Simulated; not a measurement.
In doubt: one-shot GW on d or f shells is unsure (in some of the runs), so the values of those runs are not to be relied on.

Consider Cs2TlCoF6 (Fm-3m).

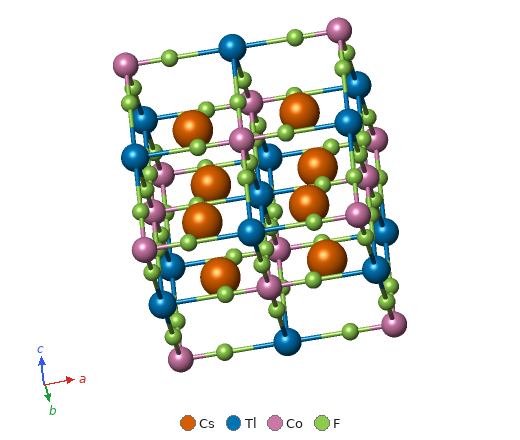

The structure (caesium orange, thallium blue, cobalt pink, fluorine green). Some periodic images of atoms are drawn too.

It takes space group Fm-3m (No. 225, cubic). Conventional cell: a = 9.183 Å, b = 9.183 Å, c = 9.183 Å, α = 90.00°, β = 90.00°, γ = 90.00°. Nearest to Cs lie 12 F at 3.27 Å. Nearest to Tl lie 6 F at 2.70 Å. Nearest to Co lie 6 F at 1.89 Å. F has 1 Co at 1.89 Å and 1 Tl at 2.70 Å and 4 Cs at 3.27 Å nearest. Farther neighbours and most contacts between anions are not listed.

```xyz
10
Lattice="0.0000 4.5913 4.5913 4.5913 0.0000 4.5913 4.5913 4.5913 0.0000" Properties=species:S:1:pos:R:3 pbc="T T T"
Cs    2.2957    2.2957    2.2957
Cs    6.8870    6.8870    6.8870
Tl    4.5913    4.5913    4.5913
Co    0.0000    0.0000    0.0000
F     4.5913    4.5913    1.8924
F     7.2902    4.5913    4.5913
F     4.5913    4.5913    7.2902
F     4.5913    1.8924    4.5913
F     4.5913    7.2902    4.5913
F     1.8924    4.5913    4.5913
```

The cell and positions are those that the Materials Project relaxed with its own functionals (PBE, PBE+U or r2SCAN), kept fixed. In the band run's own cell and settings the largest force is 0.11 eV/Å. Spin-orbit coupling is left out unless a run names it.

Gaps computed with an electronic-structure code without a self-energy: PBE 1.33 eV, PBE+SOC 1.22 eV, r2SCAN 2.36 eV and PBE0 5.18 eV. The mean ε∞ by PBE perturbation theory is 3.22.

Q: Estimate the G0W0@PBE gap with 4×4×4 mesh, 1061 empty bands, screening to 180 eV, PAW set soft_1 files.

About 3.53 eV: on its mesh the run moves the gap from 1.33 eV by +2.20 eV. Among the scalar-relativistic levels given, r2SCAN is nearest (−1.17 eV). One-shot corrections scale roughly with one over ε∞, here 0.31. Spin-orbit coupling is not in that value; its −0.12 eV at the PBE level would bring it to about 3.42 eV. Bands and cutoff are finite, so the gap is not at the basis limit. The miss can reach some tenths of an eV and take either sign; the mesh is an error of its own. Where an edge is built on 6p states of lead, bismuth or thallium, scalar-relativistic gaps usually stand too wide, by a few tenths to over one eV. The runs have no spin polarisation. For a closed low-spin shell that is the natural state; where a d or f shell is open it is a constraint, and the gap is then not the crystal's own. With d states at the gap, one-shot GW leans hard on its start. The many-body steps are scalar-relativistic: spin-orbit coupling is not in them. The program marks a band-edge row as in doubt, so the gap is less sure than its digits.

Measured cost of this study's runs, whether or not they are used above (Cs2TlCoF6, 10 atoms, k-mesh 4×4×4), all on 1 × NVIDIA H100 80GB HBM3 (shared by up to 6 runs) with 2 threads of AMD EPYC 7R13 (Zen 3), shared host:

| run | level | cutoff | empty bands | screening cutoff | frequencies | wall time |
| --- | --- | --- | --- | --- | --- | --- |
| SCF and bands | PBE | 420 eV | – | – | – | 8.8 s |
| G0W0 | PBE | 420 eV | 1061 | 180 eV | contour deformation | 73 s |
| SCF and bands | r2SCAN | 500 eV | – | – | – | 7.4 s |
| SCF and bands | PBE, spin-orbit | 420 eV | – | – | – | 11 s |
| dielectric response | PBE | 420 eV | – | – | – | 40 s |
| SCF and bands | PBE0 | 420 eV | – | – | – | 52 s |

[Paths, hosts, dates, memory and timing lines, banners, echoed tables and standing remarks are left out of the program output.]

[Logs are printed without paths, hosts, clocks, repeated set-up lines and the standing remarks that a program may print on its own settings, such as how far it seeks lower states.]

[Runs of the session that timed out or met a known fault of the program may be left out.]

[Cells called generated may have been cut or substituted from an entry of the Crystallography Open Database or the Materials Project.]

[Hosts, paths, dates, database ids (printed as entryN), source tags and the programs' standing remarks are cut or masked in the printed files.]
